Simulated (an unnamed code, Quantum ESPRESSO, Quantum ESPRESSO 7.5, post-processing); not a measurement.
**Charging Ag(111), 5 layers**

Aim: potential against charge for Ag(111), 5 layers facing a metal electrode, and the capacitance that follows.

Method: plane-wave DFT, PBE, GBRV ultrasoft pseudopotentials (geometry by the unnamed code with PAW datasets; geometry under PBE), in Quantum ESPRESSO 7.5.

Experimental background.

For Ag (clean (111) face), “Anisotropic work function of elemental crystals” (2019, arxiv:1902.07811) quotes earlier work: work function (clean (111) face) 4.53 eV.

This is a report of a sequence of runs, with most program output left out.

**1. The starting structure**

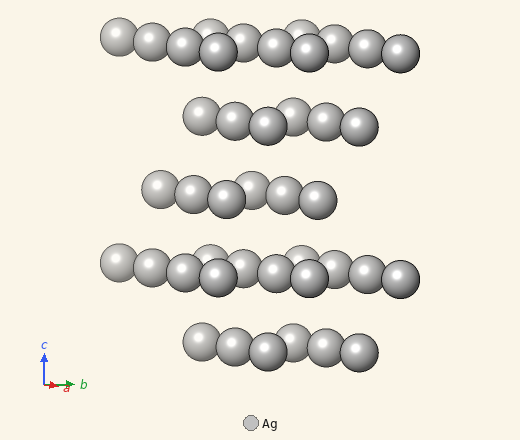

Start, viewed from the side, with the c axis up; silver light grey. 3×2×1 cells are drawn. Some periodic images of atoms are drawn too.

The cell holds 5 atoms: 5 Ag. Cell: a = 2.892 Å, b = 2.892 Å, c = 24.445 Å, α = 90.0°, β = 90.0°, γ = 60.0°. It derives from Ag. Vacuum lies along c.

**2. Geometry from the unnamed code**

The geometry comes first, from a plane-wave PAW code, so that the later runs on this slab share one structure.

Contents of input.yaml:

```yaml
crystal:
  lattice:
    - [2.8920667351, 0.0, 0.0]
    - [1.4460333675, 2.504603262, 0.0]
    - [0.0, 0.0, 24.4454504039]
  atoms:
    - { symbol: Ag, position: [0.6666666667, 0.6666666667, 0.3068055559] }
    - { symbol: Ag, position: [0.0, 0.0, 0.4034027779] }
    - { symbol: Ag, position: [0.3333333333, 0.3333333333, 0.5] }
    - { symbol: Ag, position: [0.6666666667, 0.6666666667, 0.5965972221] }
    - { symbol: Ag, position: [0.0, 0.0, 0.6931944441] }
kpoints:
  mp_grid: { grid: [12, 12, 1] }
hamiltonian:
  xc: pbe
scf:
  occupations: { method: fermi_dirac, width: 0.1 }
  convergence: { dr2_threshold: 1.0e-08 }
efield:
  axis: 3
  dipole_correction: true
  ramp_position: 0.97
  ramp_width: 0.04
relax:
  f_tol: 0.01
  constraints: [{ sites: [0, 1, 2] }]
output:
  write_potential: true
  write_density: true
  volumetric_format: npy
```

Run with:

```sh
$ dft run input.yaml --threads 4 --pin off --max-ram 8192MiB --backend cpu --events-out ev --progress --plain --runs-dir out
```

It took 14 s on 4 threads of Arm Neoverse V1, shared host; peak memory 0.56 GiB; 56 s of CPU time.

Step by step:

| step | energy less that of the first step (eV) | largest force component (eV/Å) |
| --- | --- | --- |
| 1 | 0.0000 | 0.1719 |
| 2 | -0.0066 | 0.0508 |
| 3 | -0.0080 | 0.0073 |

Forces are held to the 6 operations that the run works with; a distortion that breaks them can't arise in this run.

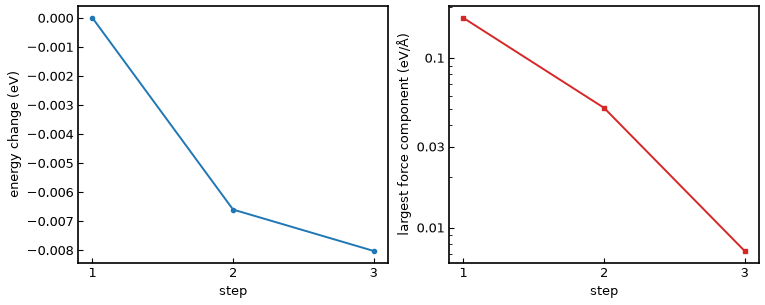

Energy and largest force along the relaxation.

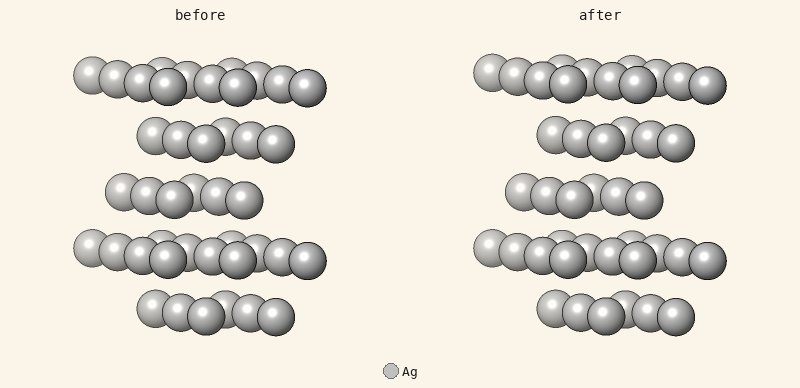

Before and after, at one scale.

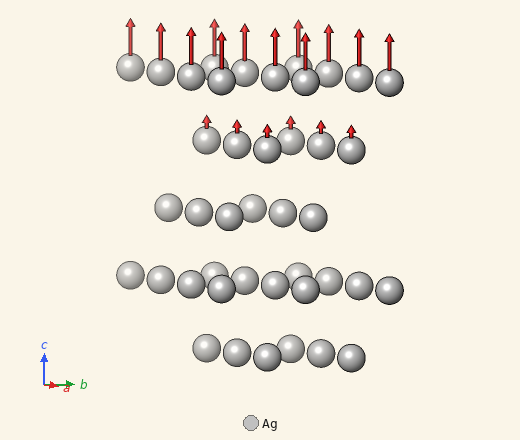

Displacements in the relaxation, exaggerated; the longest in the cell stands for 0.11 Å. 3×2×1 cells are drawn. Some periodic images of atoms are drawn too.

The atoms that moved most (Å):

| atom | dx | dy | dz | length |
| --- | --- | --- | --- | --- |
| Ag5 | 0.000 | 0.000 | 0.108 | 0.108 |
| Ag4 | 0.000 | 0.000 | 0.040 | 0.040 |

The relaxed structure:

```cif
data_structure
_symmetry_space_group_name_H-M 'P 1'
_symmetry_Int_Tables_number 1
_cell_length_a 2.8921
_cell_length_b 2.8921
_cell_length_c 24.4455
_cell_angle_alpha 90.000
_cell_angle_beta 90.000
_cell_angle_gamma 60.000
_cell_volume 177.07
loop_
_atom_site_label
_atom_site_type_symbol
_atom_site_fract_x
_atom_site_fract_y
_atom_site_fract_z
_atom_site_occupancy
Ag1 Ag 0.66667 0.66667 0.30681 1
Ag2 Ag 0.00000 0.00000 0.40340 1
Ag3 Ag 0.33333 0.33333 0.50000 1
Ag4 Ag 0.66667 0.66667 0.59825 1
Ag5 Ag 0.00000 0.00000 0.69762 1
```

The relaxation lowers the energy by 2 meV an atom. Held were the atoms numbered 1, 2 and 3; the forces quoted are those on the free ones.

Read from the output:

```
free energy                     : -37952.0691 eV
energy at zero smearing         : -37952.0391 eV
smearing term TS                : 0.05998 eV
Fermi energy                    : 6.043 eV
symmetry operations             : 6
work function of the upper face : 4.516 eV
work function of the lower face : 4.480 eV
dipole along the normal         : -0.001444 e·Å
```

**3. Self-consistent run: charge -0.0217 e**

ESM with bc3 puts vacuum below and a metal electrode at the cell's upper end, z = c/2, which holds the counter charge and sets the zero of potential. tot_charge counts missing electrons, so a negative value adds electrons. The energies and forces that the log prints for charged cells are not used here.

Level of this step: plane-wave DFT, PBE, GBRV ultrasoft pseudopotentials (Quantum ESPRESSO 7.5).

Contents of q0.in:

```
&control
  prefix = 'q0'
  outdir = './out'
  pseudo_dir = './pseudo'
  calculation = 'scf'
  tprnfor = .true.
/
&system
  ibrav = 0
  nat = 5
  ntyp = 1
  ecutwfc = 40
  ecutrho = 200
  occupations = 'smearing'
  smearing = 'mv'
  degauss = 0.02
  assume_isolated = 'esm'
  esm_bc = 'bc3'
  tot_charge = -0.0217
/
&electrons
  conv_thr = 1e-08
  mixing_beta = 0.4
  electron_maxstep = 120
  mixing_mode = 'local-TF'
/
ATOMIC_SPECIES
  Ag  107.8682  ag_pbe_v1.4.uspp.F.UPF
CELL_PARAMETERS angstrom
  2.89206673507891 0.00000000002887 0.00000000000000
  1.44603336751446 2.50460326203269 0.00000000000000
  0.00000000000000 0.00000000000000 24.44545040390000
ATOMIC_POSITIONS crystal
  Ag  0.666666666667 0.666666666667 -0.134044839092
  Ag  0.000000000000 0.000000000000 -0.037447617092
  Ag  0.333333333333 0.333333333333 0.059149605008
  Ag  0.666666666667 0.666666666667 0.157402404860
  Ag  -0.000000000000 -0.000000000000 0.256767061446
K_POINTS automatic
  12 12 1 0 0 0
```

Run with:

```sh
$ OMP_NUM_THREADS=1 mpirun -n 4 pw.x -nk 4 -in q0.in > q0.out
```

Read from the output:

* Fermi energy: -2.236 eV
* vacuum line at the lower end of the cell, over the Fermi level: 4.477 eV
* slope of the potential above: -0.5398 eV/Å
* vacuum line at the upper end of the cell, over the Fermi level: 2.237 eV

The potential energy, planar mean oscillates, so the rows of the table below give means over windows of 2.43 Å about each position, cut where the curve ends. Its maxima inside the range that stand out by 2 % of the span (Å: eV): -2.1: 0.705, 0.2: 0.802, 2.6: 1.02, 5.1: 1.10, 8.5: 4.03. Its minima: -3.3: -22.6, -0.9: -22.8, 1.5: -22.6, 3.9: -22.8, 6.2: -22.4.

Electrostatic potential energy of an electron; zero at the Fermi level. Potential energy, planar mean against z; means over each step:

| z (Å) | potential energy, planar mean (eV) |
| --- | --- |
| -11.01 | 4.48 |
| -8.58 | 4.48 |
| -6.15 | 4.37 |
| -3.72 | -7.71 |
| -1.29 | -8.69 |
| 1.14 | -8.54 |
| 3.57 | -8.55 |
| 6.00 | -8.36 |
| 8.43 | 3.51 |
| 10.86 | 2.97 |

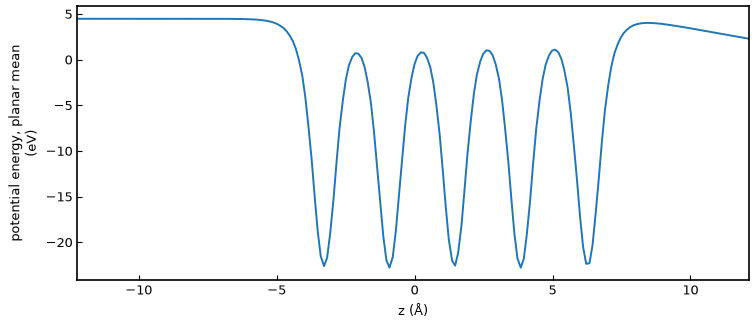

Potential energy, planar mean against z.

The run needed 40 iterations to bring the estimated error under 1e-08 Ry.

Inside the slab this potential holds the local part of the pseudopotentials, which can be repulsive at the nuclei; only its value in the vacuum has a meaning of its own.

Gauss's law asks for a slope of 180.95 q/A = -0.542 eV/Å in the gap; the run gives -0.540.

**4. SCF with pw.x: charge -0.0109 e**

The charge is stepped; where the run before has converged, its density is the start.

q1.in is the input of step 3 with these lines changed:

```diff
@@ -1,3 +1,3 @@
 &control
-  prefix = 'q0'
+  prefix = 'q1'
   outdir = './out'
@@ -18,3 +18,3 @@
   esm_bc = 'bc3'
-  tot_charge = -0.0217
+  tot_charge = -0.0109
 /
@@ -25,2 +25,3 @@
   mixing_mode = 'local-TF'
+  startingpot = 'file'
 /
```

Run with:

```sh
$ cp -r out/q0.save out/q1.save
$ OMP_NUM_THREADS=1 mpirun -n 4 pw.x -nk 4 -in q1.in > q1.out
```

This step gave:

| Item | Value |
| --- | --- |
| Fermi energy | -3.361 eV |
| vacuum line at the lower end of the cell, over the Fermi level | 4.480 eV |
| slope of the potential above | -0.2711 eV/Å |
| vacuum line at the upper end of the cell, over the Fermi level | 3.362 eV |

The electrode's potential over the Fermi level goes from 2.237 to 3.362 eV, the far face's from 4.477 to 4.480 eV.

**5. Self-consistent run**

q2.in is the input of step 4 with these lines changed:

```diff
@@ -1,3 +1,3 @@
 &control
-  prefix = 'q1'
+  prefix = 'q2'
   outdir = './out'
@@ -18,3 +18,3 @@
   esm_bc = 'bc3'
-  tot_charge = -0.0109
+  tot_charge = 0.0
 /
```

Run with:

```sh
$ cp -r out/q1.save out/q2.save
$ OMP_NUM_THREADS=1 mpirun -n 4 pw.x -nk 4 -in q2.in > q2.out
```

Hardware: 4 MPI ranks.

This step gave:

```
Fermi energy                                                   : -4.522 eV
vacuum line at the lower end of the cell, over the Fermi level : 4.486 eV
slope of the potential above                                   : 3.42e-4 eV/Å
vacuum line at the upper end of the cell, over the Fermi level : 4.522 eV
```

The run needed 22 iterations to bring the estimated error under 1e-08 Ry.

The electrode's potential over the Fermi level goes from 3.362 to 4.522 eV, the far face's from 4.480 to 4.486 eV.

**6. SCF with pw.x: charge 0.0109 e**

q3.in is the input of step 5 with these lines changed:

```diff
@@ -1,3 +1,3 @@
 &control
-  prefix = 'q2'
+  prefix = 'q3'
   outdir = './out'
@@ -18,3 +18,3 @@
   esm_bc = 'bc3'
-  tot_charge = 0.0
+  tot_charge = 0.0109
 /
```

Run with:

```sh
$ cp -r out/q2.save out/q3.save
$ OMP_NUM_THREADS=1 mpirun -n 4 pw.x -nk 4 -in q3.in > q3.out
```

Read from the output:

```
Fermi energy                                                   : -5.705 eV
vacuum line at the lower end of the cell, over the Fermi level : 4.491 eV
slope of the potential above                                   : 0.2719 eV/Å
vacuum line at the upper end of the cell, over the Fermi level : 5.704 eV
```

The electrode's potential over the Fermi level goes from 4.522 to 5.704 eV, the far face's from 4.486 to 4.491 eV.

**7. Ground state: charge 0.0217 e**

q4.in is the input of step 6 with these lines changed:

```diff
@@ -1,3 +1,3 @@
 &control
-  prefix = 'q3'
+  prefix = 'q4'
   outdir = './out'
@@ -18,3 +18,3 @@
   esm_bc = 'bc3'
-  tot_charge = 0.0109
+  tot_charge = 0.0217
 /
```

Run with:

```sh
$ cp -r out/q3.save out/q4.save
$ OMP_NUM_THREADS=1 mpirun -n 4 pw.x -nk 4 -in q4.in > q4.out
```

Read from the output:

```
Fermi energy                                                   : -6.893 eV
vacuum line at the lower end of the cell, over the Fermi level : 4.492 eV
slope of the potential above                                   : 0.5409 eV/Å
vacuum line at the upper end of the cell, over the Fermi level : 6.893 eV
```

The electrode's potential over the Fermi level goes from 5.704 to 6.893 eV, the far face's from 4.491 to 4.492 eV.

**8. Self-consistent run: charge 0.0435 e**

q5.in is the input of step 7 with these lines changed:

```diff
@@ -1,3 +1,3 @@
 &control
-  prefix = 'q4'
+  prefix = 'q5'
   outdir = './out'
@@ -18,3 +18,3 @@
   esm_bc = 'bc3'
-  tot_charge = 0.0217
+  tot_charge = 0.0435
 /
```

Run with:

```sh
$ cp -r out/q4.save out/q5.save
$ OMP_NUM_THREADS=1 mpirun -n 4 pw.x -nk 4 -in q5.in > q5.out
```

This step gave:

```
Fermi energy                                                   : -9.332 eV
vacuum line at the lower end of the cell, over the Fermi level : 4.506 eV
slope of the potential above                                   : 1.084 eV/Å
vacuum line at the upper end of the cell, over the Fermi level : 9.331 eV
```

The electrode's potential over the Fermi level goes from 6.893 to 9.331 eV, the far face's from 4.492 to 4.506 eV.

Gauss's law asks for a slope of 180.95 q/A = 1.087 eV/Å in the gap; the run gives 1.084.

Each curve counts from the Fermi level of its own run.

The potential energy (potential at -0.0217 e) oscillates, so the rows of the table below give means over windows of 2.43 Å about each position, cut where the curve ends. Its maxima inside the range that stand out by 2 % of the span (Å: eV): -2.1: 0.705, 0.2: 0.802, 2.6: 1.02, 5.1: 1.10, 8.5: 4.03. Its minima: -3.3: -22.6, -0.9: -22.8, 1.5: -22.6, 3.9: -22.8, 6.2: -22.4.

The runs together. Potential energy against z; means over each step:

| z (Å) | potential at -0.0217 e (eV) | potential at -0.0109 e (eV) | potential at 0 e (eV) | potential at 0.0109 e (eV) | potential at 0.0217 e (eV) | potential at 0.0435 e (eV) |
| --- | --- | --- | --- | --- | --- | --- |
| -11.01 | 4.48 | 4.48 | 4.49 | 4.49 | 4.49 | 4.51 |
| -8.58 | 4.48 | 4.48 | 4.49 | 4.49 | 4.49 | 4.51 |
| -6.15 | 4.37 | 4.37 | 4.38 | 4.38 | 4.38 | 4.40 |
| -3.72 | -7.71 | -7.71 | -7.70 | -7.70 | -7.70 | -7.70 |
| -1.29 | -8.69 | -8.68 | -8.68 | -8.68 | -8.68 | -8.68 |
| 1.14 | -8.54 | -8.53 | -8.53 | -8.53 | -8.53 | -8.53 |
| 3.57 | -8.55 | -8.55 | -8.55 | -8.56 | -8.56 | -8.56 |
| 6.00 | -8.36 | -8.36 | -8.37 | -8.37 | -8.36 | -8.36 |
| 8.43 | 3.51 | 3.68 | 3.87 | 4.06 | 4.27 | 4.72 |
| 10.86 | 2.97 | 3.73 | 4.52 | 5.33 | 6.16 | 7.86 |

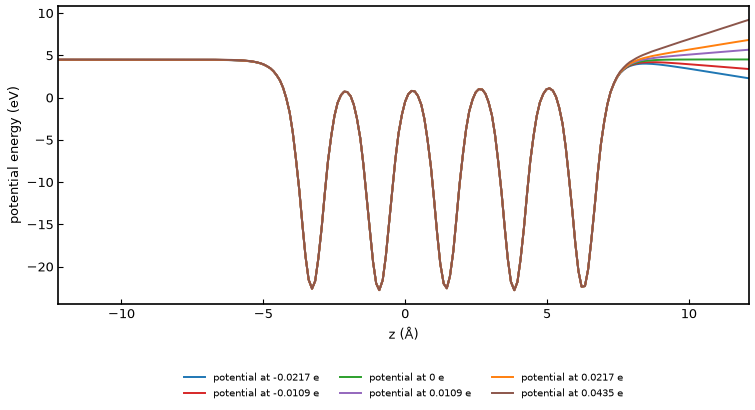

Potential energy against z.

**9. Potential against charge, and the capacitance**

This step gave:

```
mean capacitance (straight-line fit) : 2.031 μF/cm²
effective gap ε₀/C                   : 4.359 Å
```

Table of electrode's potential less the Fermi level by charge of the slab:

| charge of the slab (1e13 e/cm²) | electrode's potential less the Fermi level (eV) |
| --- | --- |
| -3.00 | 2.24 |
| -1.50 | 3.36 |
| 0.00 | 4.52 |
| 1.50 | 5.70 |
| 3.00 | 6.89 |
| 6.01 | 9.33 |

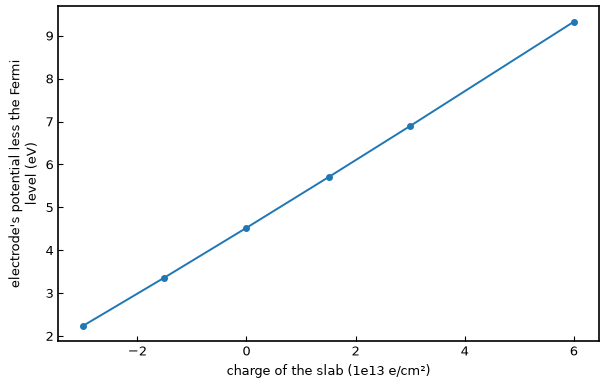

Electrode's potential less the Fermi level against charge of the slab.

The differential capacitance by charge of the slab:

| charge of the slab (1e13 e/cm²) | differential capacitance (μF/cm²) |
| --- | --- |
| -2.25 | 2.12 |
| -0.75 | 2.08 |
| 0.75 | 2.04 |
| 2.25 | 2.01 |
| 4.50 | 1.98 |

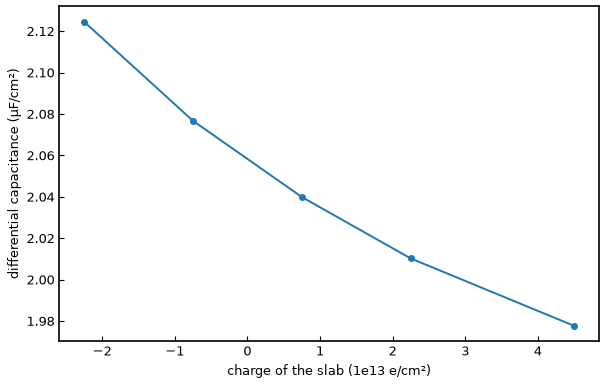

Differential capacitance, plotted against charge of the slab.

**10. Ground state: constant Fermi level -5.0 eV**

GC-SCF turns the question round: the Fermi level is set (gcscf_mu, against the electrode) and the charge is found.

mu0.in is the input of step 8 with these lines changed:

```diff
@@ -1,3 +1,3 @@
 &control
-  prefix = 'q5'
+  prefix = 'mu0'
   outdir = './out'
@@ -18,10 +18,14 @@
   esm_bc = 'bc3'
-  tot_charge = 0.0435
+  lgcscf = .true.
+  gcscf_mu = -5.0
+  gcscf_conv_thr = 0.001
 /
 &electrons
-  conv_thr = 1e-08
-  mixing_beta = 0.4
-  electron_maxstep = 120
-  mixing_mode = 'local-TF'
-  startingpot = 'file'
+  conv_thr = 1e-09
+  mixing_beta = 0.2
+  electron_maxstep = 160
+  mixing_mode = 'TF'
+  diagonalization = 'rmm-davidson'
+  diago_rmm_conv = .false.
+  diago_full_acc = .true.
 /
```

Run with:

```sh
$ OMP_NUM_THREADS=1 mpirun -n 4 pw.x -nk 4 -in mu0.in > mu0.out
```

Numbers from this step:

```
Fermi energy                                                   : -5 eV
charge found by GC-SCF                                         : 0.004445 e
vacuum line at the lower end of the cell, over the Fermi level : 4.478 eV
slope of the potential above                                   : 0.1111 eV/Å
vacuum line at the upper end of the cell, over the Fermi level : 5.000 eV
```

The potential energy, planar mean oscillates, so the rows of the table below give means over windows of 2.38 Å about each position, cut where the curve ends. Its maxima inside the range that stand out by 2 % of the span (Å: eV): -2.1: 0.705, 0.2: 0.799, 2.6: 1.01, 5.1: 1.10. Its minima: -3.3: -22.6, -0.9: -22.8, 1.5: -22.6, 3.9: -22.8, 6.2: -22.4.

Electrostatic potential energy of an electron; zero at the Fermi level. Table of potential energy, planar mean by z; means over each step:

| z (Å) | potential energy, planar mean (eV) |
| --- | --- |
| -11.03 | 4.48 |
| -8.65 | 4.48 |
| -6.27 | 4.40 |
| -3.89 | -7.24 |
| -1.51 | -8.87 |
| 0.87 | -8.75 |
| 3.25 | -8.65 |
| 5.63 | -8.45 |
| 8.01 | 2.60 |
| 10.39 | 4.79 |

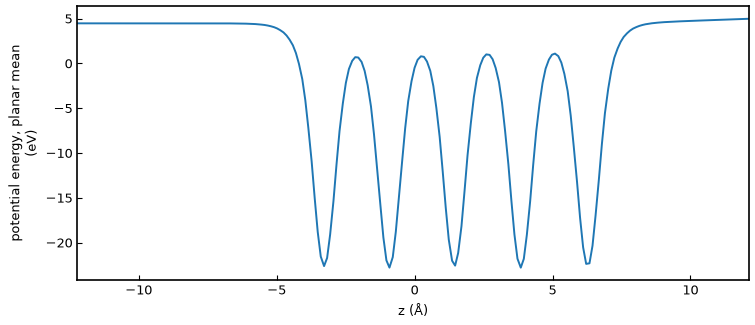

Potential energy, planar mean against z.

Gauss's law asks for a slope of 180.95 q/A = 0.111 eV/Å in the gap; the run gives 0.111.

**11. Ground state: constant Fermi level -3.0 eV**

mu1.in is the input of step 10 with these lines changed:

```diff
@@ -1,3 +1,3 @@
 &control
-  prefix = 'mu0'
+  prefix = 'mu1'
   outdir = './out'
@@ -19,3 +19,3 @@
   lgcscf = .true.
-  gcscf_mu = -5.0
+  gcscf_mu = -3.0
   gcscf_conv_thr = 0.001
```

Run with:

```sh
$ OMP_NUM_THREADS=1 mpirun -n 4 pw.x -nk 4 -in mu1.in > mu1.out
```

Read from the output:

| Quantity | Value |
| --- | --- |
| Fermi energy | -3.000 eV |
| charge found by GC-SCF | -0.01432 e |
| vacuum line at the lower end of the cell, over the Fermi level | 4.477 eV |
| slope of the potential above | -0.3562 eV/Å |
| vacuum line at the upper end of the cell, over the Fermi level | 3.001 eV |

Gauss's law asks for a slope of 180.95 q/A = -0.358 eV/Å in the gap; the run gives -0.356.

(Continued in part 2 of 2.)

[Logs are printed without paths, hosts, clocks, repeated set-up lines and the standing remarks that a program may print on its own settings, such as how far it seeks lower states.]

[Hosts, paths, dates, database ids (printed as entryN), source tags and the programs' standing remarks are cut or masked in the printed files.]

[Maps of the electrostatic potential energy from the unnamed code leave out the sawtooth potential of an applied field or a dipole correction, so their vacuum need not be flat; planar profiles and work functions include it.]
